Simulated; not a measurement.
# Electronic density of states of SnSe₂

SnSe₂ (space group P3̄m1, No. 164); a = 3.811 Å and c = 6.136 Å. Calculated with the PBEsol functional (a plane-wave cutoff of 420 eV and 12 × 12 × 6 k-points); the density of states was taken on 12 × 12 × 8 k-points. Zero is the top of the valence band.

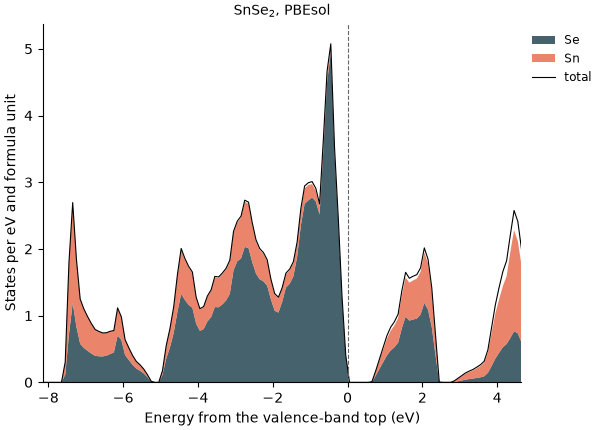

At the top of the valence band, within 1 eV of its edge, the states are nearly all Se 4p (95 %). Above the gap of 0.6 eV, the first 1.5 eV of empty states are a mix of Se 4p (58 %) and Sn 5s (33 %). Two groups of filled states stand apart in the plot, 0.5 eV from each other: 10 electrons per formula unit between −4.9 and 0.0 eV (Se 4p leads) and 2 electrons per formula unit between −7.5 and −5.4 eV (Sn 5s and Se 4p lead). The tallest filled peak in the plot stands near −0.4 eV and is almost purely Se 4p (96 %).

PBEsol as a rule gives too small a gap. The run has no spin–orbit coupling, which matters for Se and Sn.

Cost of the run (SCF and DOS, PBEsol, SnSe2, 3 atoms, k-mesh 12×12×6, cutoff 420 eV, dense mesh 12×12×8): 2.4 s of wall time on 4 threads of AMD EPYC 9B45 (Zen 5), shared host.
